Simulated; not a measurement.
## ZnP2O6 (C2/c): P_i (4-fold void), q = 0

How does the lattice of ZnP2O6 (C2/c) respond to P_i (4-fold void) at charge 0, and which states lie at the filling edge? The model is a cell of 72 host atoms with 1 P put in.

Calculated with an electronic-structure code; plane-wave PAW DFT, PBEsol; relaxation and single points of a defect supercell.

## 1. Starting point

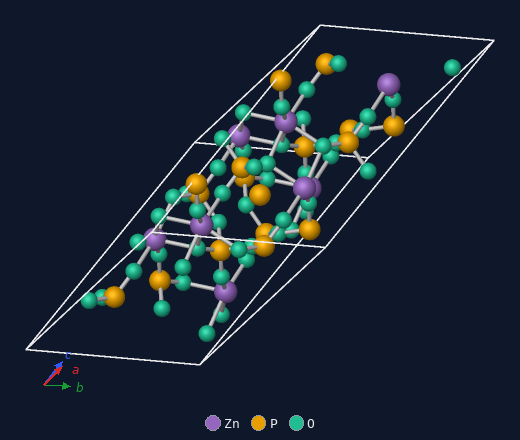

The starting structure, seen from a free direction (zinc purple, phosphorus orange, oxygen teal). Bonds to atoms that aren't drawn are left out.

The cell holds 73 atoms: 8 Zn, 17 P and 48 O. Its edges and angles: a = 10.196 Å, b = 9.464 Å, c = 13.214 Å, α = 50.2°, β = 61.9°, γ = 84.4°. It derives from ZnP2O6 (space group C2/c). Nearest the centre at fractional (0.968, 0.282, 0.218): P73 at 0.00 Å, O59 at 2.28 Å, O63 at 2.28 Å, O37 at 2.29 Å, O35 at 2.29 Å, O41 at 2.57 Å, O47 at 2.57 Å, P19 at 2.82 Å.

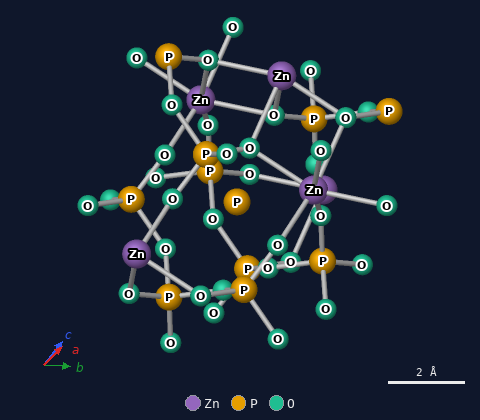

The atoms within 5 Å of the centre.

The host's dielectric constants go in as inputs: (2.92, 3.00, 2.95) for the electrons alone, principal values (6.01, 7.97, 7.97) with the ions, from a response run on this crystal (DFPT, PBEsol) at that run's own cell.

The cell's shortest repeat is 9.5 Å.

Spin is on, and the cell's moment is fixed at 1 μB.

## 2. Relaxing the atoms, PBEsol

Each atom starts 0.05 Å or so off its site in a random direction: a symmetric start keeps its symmetry, and would miss off-centre moves and Jahn–Teller distortions. Forces are taken at one point at (¼, ¼, ¼). The electron count is odd, so at least one spin is unpaired; this run locks the moment at 1 μB.

The input, q0_M1.relax/input.yaml:

```yaml
crystal:
  lattice:
    - [-1.57311874, 8.8895514, 4.73855652]
    - [8.20324935, 0.0, 4.72032161]
    - [9.77636809, 8.8895514, -0.01823491]
  atoms:
    - { symbol: Zn, position: [0.18413438, 0.06586562, 0.43413438] }
    - { symbol: Zn, position: [0.18413438, 0.06586562, 0.93413438] }
    - { symbol: Zn, position: [0.68413438, 0.56586562, 0.43413438] }
    - { symbol: Zn, position: [0.68413438, 0.56586562, 0.93413438] }
    - { symbol: Zn, position: [0.31586562, 0.43413438, 0.06586562] }
    - { symbol: Zn, position: [0.31586562, 0.43413438, 0.56586562] }
    - { symbol: Zn, position: [0.81586562, 0.93413438, 0.06586562] }
    - { symbol: Zn, position: [0.81586562, 0.93413438, 0.56586562] }
    - { symbol: P, position: [0.21996011, 0.02428815, 0.18996191] }
    - { symbol: P, position: [0.21996011, 0.02428815, 0.68996191] }
    - { symbol: P, position: [0.71996011, 0.52428815, 0.18996191] }
    - { symbol: P, position: [0.71996011, 0.52428815, 0.68996191] }
    - { symbol: P, position: [0.43996191, 0.81578983, 0.46996011] }
    - { symbol: P, position: [0.43996191, 0.81578983, 0.96996011] }
    - { symbol: P, position: [0.93996191, 0.31578983, 0.46996011] }
    - { symbol: P, position: [0.93996191, 0.31578983, 0.96996011] }
    - { symbol: P, position: [0.28003989, 0.47571185, 0.31003809] }
    - { symbol: P, position: [0.28003989, 0.47571185, 0.81003809] }
    - { symbol: P, position: [0.78003989, 0.97571185, 0.31003809] }
    - { symbol: P, position: [0.78003989, 0.97571185, 0.81003809] }
    - { symbol: P, position: [0.06003809, 0.68421017, 0.03003989] }
    - { symbol: P, position: [0.06003809, 0.68421017, 0.53003989] }
    - { symbol: P, position: [0.56003809, 0.18421017, 0.03003989] }
    - { symbol: P, position: [0.56003809, 0.18421017, 0.53003989] }
    - { symbol: O, position: [0.14922366, 0.04332041, 0.10707652] }
    - { symbol: O, position: [0.14922366, 0.04332041, 0.60707652] }
    - { symbol: O, position: [0.64922366, 0.54332041, 0.10707652] }
    - { symbol: O, position: [0.64922366, 0.54332041, 0.60707652] }
    - { symbol: O, position: [0.35707652, 0.9503794, 0.39922366] }
    - { symbol: O, position: [0.35707652, 0.9503794, 0.89922366] }
    - { symbol: O, position: [0.85707652, 0.4503794, 0.39922366] }
    - { symbol: O, position: [0.85707652, 0.4503794, 0.89922366] }
    - { symbol: O, position: [0.35077634, 0.45667959, 0.39292348] }
    - { symbol: O, position: [0.35077634, 0.45667959, 0.89292348] }
    - { symbol: O, position: [0.85077634, 0.95667959, 0.39292348] }
    - { symbol: O, position: [0.85077634, 0.95667959, 0.89292348] }
    - { symbol: O, position: [0.14292348, 0.5496206, 0.10077634] }
    - { symbol: O, position: [0.14292348, 0.5496206, 0.60077634] }
    - { symbol: O, position: [0.64292348, 0.0496206, 0.10077634] }
    - { symbol: O, position: [0.64292348, 0.0496206, 0.60077634] }
    - { symbol: O, position: [0.19737733, 0.1471282, 0.22947686] }
    - { symbol: O, position: [0.19737733, 0.1471282, 0.72947686] }
    - { symbol: O, position: [0.69737733, 0.6471282, 0.22947686] }
    - { symbol: O, position: [0.69737733, 0.6471282, 0.72947686] }
    - { symbol: O, position: [0.47947686, 0.67601761, 0.44737733] }
    - { symbol: O, position: [0.47947686, 0.67601761, 0.94737733] }
    - { symbol: O, position: [0.97947686, 0.17601761, 0.44737733] }
    - { symbol: O, position: [0.97947686, 0.17601761, 0.94737733] }
    - { symbol: O, position: [0.09663667, 0.44198597, 0.40989305] }
    - { symbol: O, position: [0.09663667, 0.44198597, 0.90989305] }
    - { symbol: O, position: [0.59663667, 0.94198597, 0.40989305] }
    - { symbol: O, position: [0.59663667, 0.94198597, 0.90989305] }
    - { symbol: O, position: [0.15989305, 0.80148431, 0.34663667] }
    - { symbol: O, position: [0.15989305, 0.80148431, 0.84663667] }
    - { symbol: O, position: [0.65989305, 0.30148431, 0.34663667] }
    - { symbol: O, position: [0.65989305, 0.30148431, 0.84663667] }
    - { symbol: O, position: [0.40336333, 0.05801403, 0.09010695] }
    - { symbol: O, position: [0.40336333, 0.05801403, 0.59010695] }
    - { symbol: O, position: [0.90336333, 0.55801403, 0.09010695] }
    - { symbol: O, position: [0.90336333, 0.55801403, 0.59010695] }
    - { symbol: O, position: [0.34010695, 0.69851569, 0.15336333] }
    - { symbol: O, position: [0.34010695, 0.69851569, 0.65336333] }
    - { symbol: O, position: [0.84010695, 0.19851569, 0.15336333] }
    - { symbol: O, position: [0.84010695, 0.19851569, 0.65336333] }
    - { symbol: O, position: [0.02052314, 0.82398239, 0.05262267] }
    - { symbol: O, position: [0.02052314, 0.82398239, 0.55262267] }
    - { symbol: O, position: [0.52052314, 0.32398239, 0.05262267] }
    - { symbol: O, position: [0.52052314, 0.32398239, 0.55262267] }
    - { symbol: O, position: [0.30262267, 0.3528718, 0.27052314] }
    - { symbol: O, position: [0.30262267, 0.3528718, 0.77052314] }
    - { symbol: O, position: [0.80262267, 0.8528718, 0.27052314] }
    - { symbol: O, position: [0.80262267, 0.8528718, 0.77052314] }
    - { symbol: P, position: [0.968488, 0.281512, 0.218488] }
  host:
    repeats: [1, 1, 1]
    atoms:
      - { symbol: Zn, position: [0.18413438, 0.06586562, 0.43413438] }
      - { symbol: Zn, position: [0.18413438, 0.06586562, 0.93413438] }
      # ... 70 more atoms of the perfect host
basis:
  ecutwfc: 420
  xc_grid: 2
hamiltonian:
  xc: pbesol
kpoints:
  mp_grid: { grid: [1, 1, 1], shift: [0.25, 0.25, 0.25] }
magnetization:
  spin_polarized: true
  initial_magnetization: 1
  spin_locking: { lock_magnetization: hard }
scf:
  occupations: { method: fixed }
  max_iter: 60
output:
  forces: true
  charged_corrections:
    epsilon: [2.92, 3.0, 2.95]
    static_epsilon: [[6.07, 0.0, -0.33], [0.0, 7.97, 0.0], [-0.33, 0.0, 7.91]]
    defect_position: [0.968488, 0.281512, 0.218488]
relax:
  f_tol: 0.02
  max_steps: 80
  random_displacement: { amplitude: 0.05, seed: 4563 }
checkpoint:
  write: "../q0_M1.relax.run"
  compress: false
  write_wavefunctions: true
  write_every: 100000
```

The run is started by

```console
$ dft run input.yaml --threads 4 --pin off --max-ram 7536MiB --backend cpu --events-out ev --progress --plain --runs-dir out
```

Numbers of over 12 decimals in the logs are rounded to 6 here.

What it wrote:

```text
[... repeated set-up lines and file paths are left out, and long positions are rounded to six places ...]
Engine: dft, aarch64-unknown-linux-gnu
Pseudopotentials: kind: paw
Pseudopotential: Zn, paw, valence charge 12, recommended cutoff 420 eV (normal), Zn.paw
Pseudopotential: P, paw, valence charge 5, recommended cutoff 420 eV (normal), P.paw
Pseudopotential: O, paw, valence charge 6, recommended cutoff 420 eV (normal), O.paw
Functional definition: PBEsol
  exchange = pbesol_x
  correlation = pbesol_c
Crystal: 73 atoms, lattice volume = 823.122 Å³
Basis set: ecut = 420 eV, 16069 PW (Γ), exchange–correlation on 144×128×180 points (8 copies of the dense FFT grid, shifted against one another)
Bands: 308, of which v1, the nominal top of the filled ones, is band 235 counted from 1 (234 counted from 0)
Symmetry: 1 space group operations
k-points: 1
Non-local potential: Zn, projectors of the file, l = 0: 2, l = 1: 2, l = 2: 3, l = 3: 1
Non-local potential: P, projectors of the file, l = 0: 2, l = 1: 2, l = 2: 2
Non-local potential: O, projectors of the file, l = 0: 2, l = 1: 2, l = 2: 1
PAW form: soft (Blöchl's): semilocal exchange-correlation on the pseudo side does not see the compensation charge
PAW frozen core: Zn, regenerated for the run's functional, and the local potential with it (the file was generated under x = pbe(κ = 0.804, μ = 0.219515), c = pbe(β = 0.066725))
PAW frozen core: P, regenerated for the run's functional, and the local potential with it (the file was generated under x = pbe(κ = 0.804, μ = 0.219515), c = pbe(β = 0.066725))
PAW frozen core: O, regenerated for the run's functional, and the local potential with it (the file was generated under x = pbe(κ = 0.804, μ = 0.219515), c = pbe(β = 0.066725))
PAW one-centre angular grid: Zn, 590 points (default); XC on 64 Gauss nodes
PAW one-centre angular grid: P, 110 points (default); XC on 64 Gauss nodes
PAW one-centre angular grid: O, 110 points (default); XC on 64 Gauss nodes
Initial density: superposition of atomic densities (chi_scale 0.1, normalization cell, long waves kept (reshape's long-wave potential 0.62 eV rms))
Starting moments: Σ|m| = 1 μB on 73 of 73 sites
Initial wavefunctions: pseudopotential atomic-orbital guess
Functional: x = pbesol(κ = 0.804, μ = 0.123457), c = pbesol(β = 0.046)
SCF iter   1: F=—  HF=-65807.752340 eV  |F-HF|=—  |Δ(HF+E_count)|=         —  Δρ=6.38e-2 (↑6.27e-2 ↓6.38e-2)  dr2=1.27e2  dr2_m=1.08e-1  M=1.000 μB ∫|m|=1.016 μB  β_m=0.30  ethr=3.10e-3  ⟨swp⟩=5.0  Hψ=2154  notcnv=0  defer=132
preconditioner: auto → Resta (q_TF=auto, 2.484 Å⁻¹)  ε∞=3.6  [insulator: Δε(μ)=0.225 eV  Ē_g=17.511 eV  n_scr=200 (ndim 8)  ℏωp=28.0 eV  f_vac=0.058  ε∞_Penn≈3.6]
spin=Collinear: Resta preconditioning applied to the charge; magnetization (m = ρ↑ − ρ↓) channel mixes plain (no charge-response kernel on spin).
SCF iter   2: F=—  HF=-65778.876371 eV  |F-HF|=—  |Δ(HF+E_count)|=    2.89e1  Δρ=3.49e-2 (↑3.46e-2 ↓3.49e-2)  dr2=4.05e1  dr2_m=1.05e-1  M=1.000 μB ∫|m|=1.026 μB  β_m=0.45  ethr=3.10e-3  ⟨swp⟩=3.0  Hψ=1095  notcnv=0  defer=143
SCF iter   3: F=—  HF=-65766.818188 eV  |F-HF|=—  |Δ(HF+E_count)|=    1.21e1  Δρ=1.21e-2 (↑1.21e-2 ↓1.20e-2)  dr2=4.31e0  dr2_m=1.58e-2  M=1.000 μB ∫|m|=1.033 μB  β_m=0.56  ethr=3.10e-3  ⟨swp⟩=3.5  Hψ=1295  notcnv=0  defer=142
SCF iter   4: F=—  HF=-65765.761743 eV  |F-HF|=—  |Δ(HF+E_count)|=    1.06e0  Δρ=6.03e-3 (↑6.03e-3 ↓3.87e-3)  dr2=9.84e-1  dr2_m=3.80e-2  M=1.000 μB ∫|m|=1.059 μB  β_m=0.54  ethr=9.20e-4  ⟨swp⟩=3.0  Hψ=880  notcnv=0  defer=142
SCF iter   5: F=—  HF=-65765.673942 eV  |F-HF|=—  |Δ(HF+E_count)|=   8.78e-2  Δρ=2.64e-3 (↑2.64e-3 ↓1.91e-3)  dr2=1.70e-1  dr2_m=7.46e-3  M=1.000 μB ∫|m|=1.064 μB  β_m=0.77  ethr=2.10e-4  ⟨swp⟩=5.5  Hψ=904  notcnv=0  defer=143
SCF iter   6: F=—  HF=-65765.716043 eV  |F-HF|=—  |Δ(HF+E_count)|=   4.21e-2  Δρ=2.07e-3 (↑2.07e-3 ↓1.48e-3)  dr2=1.08e-1  dr2_m=4.45e-3  M=1.000 μB ∫|m|=1.061 μB  β_m=0.64  ethr=3.63e-5  ⟨swp⟩=4.5  Hψ=1016  notcnv=0  defer=143
SCF iter   7: F=—  HF=-65765.701112 eV  |F-HF|=—  |Δ(HF+E_count)|=   1.49e-2  Δρ=7.07e-4 (↑7.07e-4 ↓2.96e-4)  dr2=1.33e-2  dr2_m=7.89e-4  M=1.000 μB ∫|m|=1.063 μB  β_m=0.75  ethr=2.29e-5  ⟨swp⟩=4.0  Hψ=903  notcnv=0  defer=143
SCF iter   8: F=—  HF=-65765.702812 eV  |F-HF|=—  |Δ(HF+E_count)|=   1.70e-3  Δρ=3.95e-4 (↑3.95e-4 ↓1.74e-4)  dr2=4.37e-3  dr2_m=2.39e-4  M=1.000 μB ∫|m|=1.066 μB  β_m=0.73  ethr=2.84e-6  ⟨swp⟩=4.5  Hψ=804  notcnv=0  defer=143
SCF iter   9: F=—  HF=-65765.702913 eV  |F-HF|=—  |Δ(HF+E_count)|=   1.01e-4  Δρ=1.47e-4 (↑1.47e-4 ↓7.65e-5)  dr2=6.26e-4  dr2_m=3.50e-5  M=1.000 μB ∫|m|=1.066 μB  β_m=0.71  ethr=9.31e-7  ⟨swp⟩=2.5  Hψ=810  notcnv=0  defer=143
SCF iter  10: F=—  HF=-65765.703053 eV  |F-HF|=—  |Δ(HF+E_count)|=   1.40e-4  Δρ=8.42e-5 (↑8.42e-5 ↓5.12e-5)  dr2=1.77e-4  dr2_m=1.09e-5  M=1.000 μB ∫|m|=1.067 μB  β_m=0.66  ethr=1.34e-7  ⟨swp⟩=3.0  Hψ=858  notcnv=0  defer=143
SCF iter  11: F=—  HF=-65765.703080 eV  |F-HF|=—  |Δ(HF+E_count)|=   2.70e-5  Δρ=3.22e-5 (↑3.22e-5 ↓2.35e-5)  dr2=2.40e-5  dr2_m=2.71e-6  M=1.000 μB ∫|m|=1.068 μB  β_m=0.64  ethr=3.77e-8  ⟨swp⟩=2.5  Hψ=770  notcnv=0  defer=143
[...]
relax step   8: F+E_penalty+E_count = -65770.66219949 eV  Δ(F+E_penalty+E_count) = -2.274e-1 eV  max|allowed force component| = 7.195e-1 eV/Å  Δτ_max = 0.1954 Å  (7 SCF iters, dr2 threshold 1.00e-4 eV, accepted)
relax step   9: F+E_penalty+E_count = -65770.82254529 eV  Δ(F+E_penalty+E_count) = -1.603e-1 eV  max|allowed force component| = 4.772e-1 eV/Å  Δτ_max = 0.1428 Å  (7 SCF iters, dr2 threshold 1.00e-4 eV, accepted)
relax step  10: F+E_penalty+E_count = -65770.93400954 eV  Δ(F+E_penalty+E_count) = -1.115e-1 eV  max|allowed force component| = 5.888e-1 eV/Å  Δτ_max = 0.2000 Å  (7 SCF iters, dr2 threshold 1.00e-4 eV, accepted)
relax step  11: F+E_penalty+E_count = -65770.94811636 eV  Δ(F+E_penalty+E_count) = -1.411e-2 eV  max|allowed force component| = 4.462e-1 eV/Å  Δτ_max = 0.0881 Å  (6 SCF iters, dr2 threshold 1.00e-4 eV, accepted)
relax step  12: F+E_penalty+E_count = -65770.94605421 eV  Δ(F+E_penalty+E_count) = +2.062e-3 eV  max|allowed force component| = 3.164e-1 eV/Å  Δτ_max = 0.2000 Å  (7 SCF iters, dr2 threshold 1.00e-4 eV, rejected (line search))
relax step  13: F+E_penalty+E_count = -65771.00323652 eV  Δ(F+E_penalty+E_count) = -5.512e-2 eV  max|allowed force component| = 1.463e-1 eV/Å  Δτ_max = 0.0887 Å  (10 SCF iters, accepted)
relax step  14: F+E_penalty+E_count = -65771.00872617 eV  Δ(F+E_penalty+E_count) = -5.490e-3 eV  max|allowed force component| = 1.098e-1 eV/Å  Δτ_max = 0.0362 Å  (7 SCF iters, dr2 threshold 2.30e-6 eV, accepted)
relax step  15: F+E_penalty+E_count = -65771.01156334 eV  Δ(F+E_penalty+E_count) = -2.837e-3 eV  max|allowed force component| = 4.708e-2 eV/Å  Δτ_max = 0.0099 Å  (6 SCF iters, dr2 threshold 1.30e-6 eV, accepted)
relax step  16: F+E_penalty+E_count = -65771.01183034 eV  Δ(F+E_penalty+E_count) = -2.670e-4 eV  max|allowed force component| = 1.355e-2 eV/Å  Δτ_max = 0.0033 Å  (5 SCF iters, dr2 threshold 4.08e-7 eV, accepted)
[...]
relax step  17: F+E_penalty+E_count = -65771.01183045 eV  Δ(F+E_penalty+E_count) = -1.157e-7 eV  max|allowed force component| = 1.355e-2 eV/Å  Δτ_max = 0.0000 Å  (3 SCF iters, accepted)
NSCF: frozen V_eff on 1 k-points
the band table was solved once a step of the walk had ended and its energy, with any forces and stress, was formed, with the checks that follow a solve (2890 applications of the Hamiltonian). They found nothing against the state; [...]
SCF converged after 3 iterations
Magnetization: 1.0000 μB (235.0000 up, 234.0000 down)
Absolute magnetization: 1.0783 μB (∫|ρ↑−ρ↓|, with the PAW one-centre terms)
Spin contamination: 0.0039 ħ² per cell (⟨S²⟩ above its minimum at these occupations)
Per-site moments (μB) at R_I (Å): [(3.432508472571639e-5, 0.824794), (9.563317762005561e-6, 0.822223), (-1.2925472524281608e-6, 0.820539), [... 70 left out ...]
Free energy (F): -65771.011830 eV
Harris-Foulkes:  -65771.011830 eV  (|F-HF|=1.73e-9)
Internal energy: -65771.011830 eV  (E = F + TS)
E sigma→0 (E₀):  -65771.011830 eV
Fermi energy:    7.791309 (↑ 7.791309, ↓ 7.336633) eV
--- Per-component energies (eV) ---
  E_band       = -1024.406413
  E_kinetic    = 10885.268485
  E_local      = -37936.025085  (includes V_loc(G=0)·N_el)
  E_nonlocal   = 7840.244288
  E_hartree    = 14649.060524
  E_xc         = -5641.325780
  E_vxc        = -5968.593140  (∫ρ·V_xc dr)
  E_paw        = -31144.754751  (= ΣΔE_a)
  E_vpaw       = -5143.537175  (= ΣTr[D̂ρ^β])
  E_aug_tail   = 0.117146  (compensation charges beyond the density's cutoff)
  E_ewald      = -24432.452950
  E_core_change = 8.856292  (= ΣΔE_core)
  E_smearing   = -0.000000  (= −TS)
  E_closure    = -0.000000  (closes the sum)
  Σ components = -65771.011830   (vs F -65771.011830, Δ=0.00e0)
--- Forces (eV/Å), atoms counted from 1 ---
  atom   1  Zn     0.00379087    -0.00037402    -0.00072928
  atom   2  Zn    -0.00014650    -0.00473941    -0.00116894
  [... 16 atoms left out ...]
  atom  19  P      0.00640127    -0.00710633     0.00510768
  [... 1 atom left out ...]
  atom  21  P      0.01189247     0.00058580     0.00194756
  [... 13 atoms left out ...]
  atom  35  O     -0.00452898     0.00288610    -0.00047359
  [... 1 atom left out ...]
  atom  37  O     -0.00111572    -0.00260244     0.00104942
  [... 3 atoms left out ...]
  atom  41  O     -0.00090575    -0.00862963    -0.00418778
  [... 5 atoms left out ...]
  atom  47  O      0.00410243     0.00307629    -0.00168425
  [... 2 atoms left out ...]
  atom  50  O     -0.00114113     0.00059741    -0.00035111
  [... 8 atoms left out ...]
  atom  59  O     -0.00337116     0.00050281    -0.00051269
  [... 3 atoms left out ...]
  atom  63  O     -0.00263433    -0.00055669    -0.00059462
  [... 9 atoms left out ...]
  atom  73  P     -0.00601894     0.00625506     0.00492827
  max |Σ_I F_I| component: 9.08e-5 eV/Å
--- Band table (eV) ---
  k-point 0 ↑: bands = ["-17.2732", "-17.0649", "-16.9739", "-16.9063", [... 300 left out ...] "15.6678", "15.7789", "15.7929", "15.8954"]
  k-point 0 ↓: bands = ["-17.2650", "-17.0626", "-16.9702", "-16.9035", [... 300 left out ...] "15.6975", "15.7894", "15.8436", "15.9025"]
--- Relaxed structure (17 steps of the walk, 16 accepted, 0 SCFs on fresh bases) ---
  F+E_penalty+E_count = -65771.01183045 eV   max|allowed force component| = 1.355e-2 eV/Å
  atoms:
    - { symbol: Zn, position: [0.181494, 0.068851, 0.436973] }
    - { symbol: Zn, position: [0.184281, 0.066170, 0.934784] }
    [... 16 atoms left out ...]
    - { symbol: P, position: [0.773770, 0.976031, 0.286311] }
    [... 1 atom left out ...]
    - { symbol: P, position: [0.059336, 0.681192, 0.034016] }
    [... 13 atoms left out ...]
    - { symbol: O, position: [0.877205, 0.944607, 0.347088] }
    [... 1 atom left out ...]
    - { symbol: O, position: [0.148100, 0.555735, 0.101241] }
    [... 3 atoms left out ...]
    - { symbol: O, position: [0.218383, 0.147264, 0.223784] }
    [... 5 atoms left out ...]
    - { symbol: O, position: [1.002506, 0.205712, 0.439350] }
    [... 2 atoms left out ...]
    - { symbol: O, position: [0.091720, 0.440690, 0.910239] }
    [... 8 atoms left out ...]
    - { symbol: O, position: [0.903677, 0.548334, 0.098405] }
    [... 3 atoms left out ...]
    - { symbol: O, position: [0.822574, 0.199262, 0.140112] }
    [... 9 atoms left out ...]
    - { symbol: P, position: [0.915490, 0.130997, 0.343701] }
```

It took 7.5 min on 4 threads of Arm Neoverse V1, shared host; peak memory 2.9 GiB.

(Part 1 of 2 ends here.)

[Logs are printed without paths, hosts, clocks, repeated set-up lines and the standing remarks that a program may print on its own settings, such as how far it seeks lower states.]

[Hosts, paths, dates, database ids (printed as entryN), source tags and the programs' standing remarks are cut or masked in the printed files.]

[A defect's name tells the site on which it was built; relaxed atoms can leave that site.]

[For some hosts the program warned that the k-mesh of the response run may be too coarse for force constants and the static dielectric constant; such warnings are not shown here.]
